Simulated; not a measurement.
**Single-point calculation, with input and output: Ni₃Pt₂ (part 1 of 2)**

Ni₃Pt₂ (P-3m1, 10 atoms in the cell), computed with DFT, PBE, plane waves, PAW, spin-polarised.

The structure was made by a generator, so it may or may not be a known phase. Figures and captions count atoms from 1; the log counts them from 0 in places.

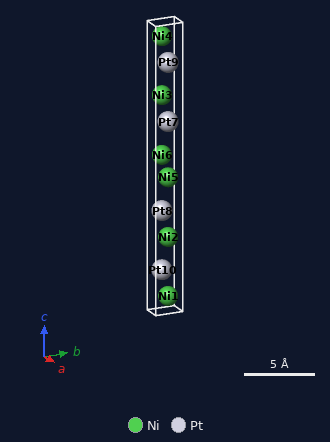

The structure as given in the input (spheres-only view of the cell of the calculation, seen slightly off an axis; atoms are numbered from 1 in the order of the input).

The input:
```yaml
crystal:
  lattice:
    - [2.6878629319, 0.0, 0.0]
    - [-1.343931466, 2.3277575809, 0.0]
    - [0.0, 0.0, 21.1073218942]
  atoms:
    - { symbol: Ni, position: [0.3333333333, 0.6666666667, 0.0449400556], spin: 0.88 }
    - { symbol: Ni, position: [0.3333333333, 0.6666666667, 0.2488473394], spin: 0.88 }
    - { symbol: Ni, position: [0.6666666667, 0.3333333333, 0.7511526606], spin: 0.88 }
    - { symbol: Ni, position: [0.6666666667, 0.3333333333, 0.9550599444], spin: 0.88 }
    - { symbol: Ni, position: [0.3333333333, 0.6666666667, 0.4554701032], spin: -0.82 }
    - { symbol: Ni, position: [0.6666666667, 0.3333333333, 0.5445298968], spin: -0.82 }
    - { symbol: Pt, position: [0.3333333333, 0.6666666667, 0.6481542129] }
    - { symbol: Pt, position: [0.6666666667, 0.3333333333, 0.3518457871] }
    - { symbol: Pt, position: [0.3333333333, 0.6666666667, 0.8527590532], spin: 0.25 }
    - { symbol: Pt, position: [0.6666666667, 0.3333333333, 0.1472409468], spin: 0.25 }
basis:
  ecutwfc: 420
kpoints:
  mp_grid: { grid: [18, 18, 2] }
hamiltonian:
  xc: pbe
scf:
  occupations: { method: gaussian, width: 0.1 }
  convergence: { dr2_threshold: 1.0e-05 }
output:
  forces: true
  eigenvalues: true
  stress: true
magnetization:
  spin_polarized: true
```

Launched with:
```bash
dft run input.yaml --threads 4 --pin off --max-ram 8192MiB --backend cpu --events-out ev --progress --plain --runs-dir out
```

Log:
```
Warning: scf.convergence.dr2_threshold = 1e-5 eV is looser than this run's default, which is 1e-7 eV or tighter. The error in the forces grows as the threshold's square root, so leave the key out unless less accurate forces are enough
Warning: output.stress: scf.convergence.dr2_threshold = 1e-5 eV is looser than the 1e-9 eV advised for a printed stress (1e-10 eV for each atom of the cell: 10). What an SCF threshold leaves in a stress goes as its square root, and in the free energy as the threshold itself, and one threshold admits the most on a small cell: of the crystals measured, under no hybrid functional and no lock of the moments, on runs that ended without the residual-converged pass, on stresses that held no estimate of that error, the worst erred by over 100 MPa in a component at 1e-7 eV an atom and by under 5 at 1e-10. Set scf.convergence.dr2_threshold to 1e-9 eV or tighter. The threshold is an SCF's pass mark: one that does not reach it within its budget of iterations ends unconverged, or closes short of it on a stop that the run arms, and scf.convergence.dr2_threshold's page says what that costs each kind of run
Engine: dft, x86_64-unknown-linux-gnu
Pseudopotentials: kind: paw
Pseudopotential: Ni, paw, valence charge 18, recommended cutoff 420 eV (normal), Ni.paw
Pseudopotential: Pt, paw, valence charge 18, recommended cutoff 420 eV (normal), Pt.paw
Functional definition: PBE
  parameter kappa = 0.804
  parameter beta = 0.06672455060314922
  exchange = pbe_x(kappa = kappa, mu = beta*pi^2/3)
  correlation = pbe_c(beta = beta)
Crystal: 10 atoms, lattice volume = 132.062 Å³
Basis set: ecut = 420 eV, 2633 PW (Γ), exchange–correlation on 36×36×288 points (8 copies of the dense FFT grid, shifted against one another)
Bands: 112, of which v1, the nominal top of the filled ones, is band 90 counted from 1 (89 counted from 0)
Symmetry: 12 space group operations
Space group: P-3m1 (ITA 164), of the structure as read, at distance tolerance 5.1e-5 Å
Magnetic group: BNS 164.85 (UNI 1315), of the structure as read, at distance tolerance 5.1e-5 Å
k-points: 74 of 648
Non-local potential: Ni, projectors of the file, l = 0: 3, l = 1: 2, l = 2: 3, l = 3: 1
Non-local potential: Pt, projectors of the file, l = 0: 3, l = 1: 2, l = 2: 2, l = 3: 1
PAW form: soft (Blöchl's): semilocal exchange-correlation on the pseudo side does not see the compensation charge
PAW one-centre angular grid: Ni, 590 points (default); XC on 64 Gauss nodes
PAW one-centre angular grid: Pt, 590 points (default); XC on 64 Gauss nodes
Initial density: superposition of atomic densities (chi_scale 0.1, normalization cell)
Starting moments: Σ|m| = 5.66 μB on 8 of 10 sites
Initial wavefunctions: pseudopotential atomic-orbital guess
Functional: x = pbe(κ = 0.804, μ = 0.2195149727645171), c = pbe(β = 0.06672455060314922)
SCF iter   1: F=—  HF=-85124.278529 eV  |F-HF|=—  |Δ(HF+E_count)|=         —  Δρ=6.78e-2 (↑6.62e-2 ↓6.78e-2)  dr2=7.30e1  dr2_m=8.13e-1  M=1.963 μB ∫|m|=3.748 μB  β_m=0.30  ethr=3.10e-3  ⟨swp⟩=5.0  Hψ=50391  notcnv=0  defer=709
Mixer restart at iter 1: flushing history
preconditioner: auto → Kerker (q_TF=auto, 2.873 Å⁻¹)  [metal: Δε(μ)=0.000 eV  Ē_g=8.540 eV  σ=0.100 eV  W_gap=0.00  n_scr=60 (ndim 8)  ℏωp=32.3 eV  f_vac=0.000  D(μ)=24.92/eV (n_scr^D=476)]
spin=Collinear: Kerker preconditioning applied to the charge; magnetization (m = ρ↑ − ρ↓) channel mixes plain (no charge-response kernel on spin).
SCF iter   2: F=—  HF=-85127.123221 eV  |F-HF|=—  |Δ(HF+E_count)|=    2.84e0  Δρ=3.23e-2 (↑3.12e-2 ↓3.23e-2)  dr2=1.52e1  dr2_m=8.49e-2  M=2.416 μB ∫|m|=5.069 μB  β_m=0.39  ethr=3.10e-3  ⟨swp⟩=2.1  Hψ=23883  notcnv=0  defer=1854
SCF iter   3: F=—  HF=-85129.205092 eV  |F-HF|=—  |Δ(HF+E_count)|=    2.08e0  Δρ=2.51e-2 (↑2.33e-2 ↓2.51e-2)  dr2=1.02e1  dr2_m=4.69e-2  M=2.344 μB ∫|m|=4.865 μB  β_m=0.61  ethr=3.10e-3  ⟨swp⟩=2.0  Hψ=20603  notcnv=0  defer=1861
SCF iter   4: F=—  HF=-85130.488352 eV  |F-HF|=—  |Δ(HF+E_count)|=    1.28e0  Δρ=2.88e-2 (↑2.23e-2 ↓2.88e-2)  dr2=4.01e0  dr2_m=1.65e-1  M=2.422 μB ∫|m|=5.499 μB  β_m=0.51  ethr=3.10e-3  ⟨swp⟩=2.8  Hψ=25574  notcnv=0  defer=1856
SCF iter   5: F=—  HF=-85130.041522 eV  |F-HF|=—  |Δ(HF+E_count)|=   4.47e-1  Δρ=9.84e-3 (↑7.34e-3 ↓9.84e-3)  dr2=8.11e-1  dr2_m=2.13e-2  M=2.105 μB ∫|m|=5.057 μB  β_m=0.53  ethr=2.23e-3  ⟨swp⟩=2.1  Hψ=24129  notcnv=0  defer=1889
SCF iter   6: F=—  HF=-85130.051377 eV  |F-HF|=—  |Δ(HF+E_count)|=   9.86e-3  Δρ=1.11e-2 (↑7.72e-3 ↓1.11e-2)  dr2=1.36e-1  dr2_m=7.23e-2  M=2.094 μB ∫|m|=5.394 μB  β_m=0.77  ethr=4.51e-4  ⟨swp⟩=2.0  Hψ=18429  notcnv=0  defer=1889
SCF iter   7: F=—  HF=-85130.182377 eV  |F-HF|=—  |Δ(HF+E_count)|=   1.31e-1  Δρ=1.58e-2 (↑1.48e-2 ↓1.58e-2)  dr2=8.15e-1  dr2_m=8.22e-2  M=2.004 μB ∫|m|=5.651 μB  β_m=0.43  ethr=7.57e-5  ⟨swp⟩=2.0  Hψ=33088  notcnv=0  defer=1886  recentre
SCF iter   8: F=—  HF=-85130.112089 eV  |F-HF|=—  |Δ(HF+E_count)|=   7.03e-2  Δρ=4.12e-3 (↑3.09e-3 ↓4.12e-3)  dr2=1.67e-2  dr2_m=1.30e-2  M=2.016 μB ∫|m|=5.473 μB  β_m=0.65  ethr=7.57e-5  ⟨swp⟩=2.0  Hψ=31077  notcnv=0  defer=1886
SCF iter   9: F=—  HF=-85130.118209 eV  |F-HF|=—  |Δ(HF+E_count)|=   6.12e-3  Δρ=1.27e-3 (↑1.03e-3 ↓1.27e-3)  dr2=1.10e-2  dr2_m=4.38e-4  M=1.974 μB ∫|m|=5.536 μB  β_m=0.75  ethr=9.26e-6  ⟨swp⟩=2.0  Hψ=27241  notcnv=0  defer=1882
SCF iter  10: F=—  HF=-85130.117883 eV  |F-HF|=—  |Δ(HF+E_count)|=   3.25e-4  Δρ=5.36e-4 (↑4.18e-4 ↓5.36e-4)  dr2=1.56e-3  dr2_m=7.30e-5  M=1.994 μB ∫|m|=5.553 μB  β_m=0.82  ethr=6.13e-6  ⟨swp⟩=1.0  Hψ=16610  notcnv=0  defer=1882
SCF iter  11: F=—  HF=-85130.117973 eV  |F-HF|=—  |Δ(HF+E_count)|=   8.98e-5  Δρ=5.61e-4 (↑5.61e-4 ↓2.67e-4)  dr2=1.30e-3  dr2_m=4.17e-5  M=1.991 μB ∫|m|=5.567 μB  β_m=0.65  ethr=8.66e-7  ⟨swp⟩=2.0  Hψ=21454  notcnv=0  defer=1882
SCF iter  12: F=—  HF=-85130.117901 eV  |F-HF|=—  |Δ(HF+E_count)|=   7.21e-5  Δρ=4.36e-4 (↑3.58e-4 ↓4.36e-4)  dr2=7.21e-4  dr2_m=1.10e-4  M=2.009 μB ∫|m|=5.566 μB  β_m=0.75  ethr=7.22e-7  ⟨swp⟩=2.0  Hψ=20649  notcnv=0  defer=1882
SCF iter  13: F=—  HF=-85130.117919 eV  |F-HF|=—  |Δ(HF+E_count)|=   1.79e-5  Δρ=4.05e-4 (↑4.05e-4 ↓2.45e-4)  dr2=6.29e-4  dr2_m=4.47e-5  M=2.008 μB ∫|m|=5.564 μB  β_m=0.66  ethr=4.00e-7  ⟨swp⟩=1.0  Hψ=16576  notcnv=0  defer=1882
SCF iter  14: F=—  HF=-85130.117896 eV  |F-HF|=—  |Δ(HF+E_count)|=   2.31e-5  Δρ=1.41e-4 (↑1.41e-4 ↓8.41e-5)  dr2=1.21e-4  dr2_m=6.70e-6  M=2.007 μB ∫|m|=5.567 μB  β_m=0.44  ethr=3.49e-7  ⟨swp⟩=1.0  Hψ=16576  notcnv=0  defer=1882
SCF iter  15: F=—  HF=-85130.117891 eV  |F-HF|=—  |Δ(HF+E_count)|=   4.12e-6  Δρ=8.77e-5 (↑7.10e-5 ↓8.77e-5)  dr2=4.71e-6  dr2_m=7.08e-6  M=2.001 μB ∫|m|=5.567 μB  β_m=0.72  ethr=6.74e-8  ⟨swp⟩=1.0  Hψ=16576  notcnv=0  defer=1882
SCF iter  16: F=—  HF=-85130.117892 eV  |F-HF|=—  |Δ(HF+E_count)|=   2.58e-7  Δρ=3.65e-5 (↑1.25e-5 ↓3.65e-5)  dr2=2.46e-6  dr2_m=2.20e-7  M=2.001 μB ∫|m|=5.567 μB  β_m=0.67  ethr=2.61e-9  ⟨swp⟩=2.0  Hψ=21041  notcnv=0  defer=1882
SCF iter  17: F=—  HF=-85130.117892 eV  |F-HF|=—  |Δ(HF+E_count)|=   2.96e-8  Δρ=4.46e-5 (↑7.55e-6 ↓4.46e-5)  dr2=2.74e-6  dr2_m=5.34e-7  M=2.002 μB ∫|m|=5.568 μB  β_m=0.51  ethr=1.37e-9  ⟨swp⟩=2.0  Hψ=28809  notcnv=0  defer=1882
SCF iter  18: F=—  HF=-85130.117892 eV  |F-HF|=—  |Δ(HF+E_count)|=   3.78e-9  Δρ=6.87e-5 (↑3.02e-5 ↓6.87e-5)  dr2=1.67e-5  dr2_m=1.47e-6  M=2.003 μB ∫|m|=5.568 μB  β_m=0.65  ethr=1.37e-9  ⟨swp⟩=1.1  Hψ=16636  notcnv=0  defer=1882
SCF iter  19: F=-85130.117888 eV  HF=-85130.117891 eV  |F-HF|=3.27e-6  |Δ(HF+E_count)|=   1.80e-7  Δρ=3.38e-5 (↑7.31e-6 ↓3.38e-5)  dr2=3.39e-6  dr2_m=3.33e-7  M=2.002 μB ∫|m|=5.568 μB  ethr=1.37e-9  ⟨swp⟩=8.9  Hψ=63877  notcnv=0
SCF 1 converged in 19 iterations: F = -85130.117888 eV  dr2 = 3.39e-6
  greatest PAW one-centre occupation: 1.001 electrons in one spin orbital (limit 2), on the Ni atom at site 2 (counted from 0), in its partial waves of l = 1
```

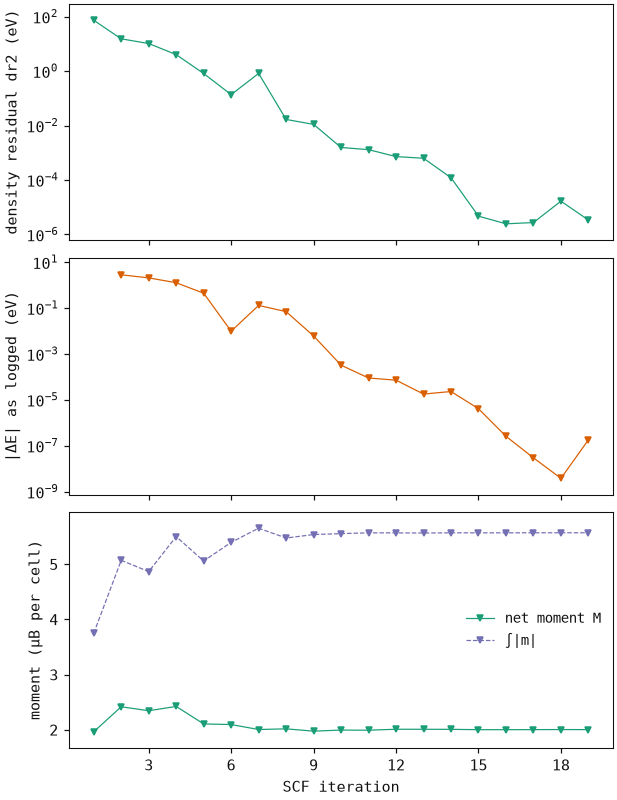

Convergence of the self-consistent field: density residual dr2, size of the energy change and magnetic moment against the SCF iteration. The residual falls unevenly and jumps up by a factor of two or more 2 times on the way down. The net moment starts and ends at 2.0 μB per cell.

The run behind this (10 atoms in its input) took 1.9 min of wall time on 4 threads of Intel Xeon at 2.5 GHz (Skylake/Cascade Lake), with a peak memory of 1.8 GiB. The host was shared with other jobs. The program was a development build.
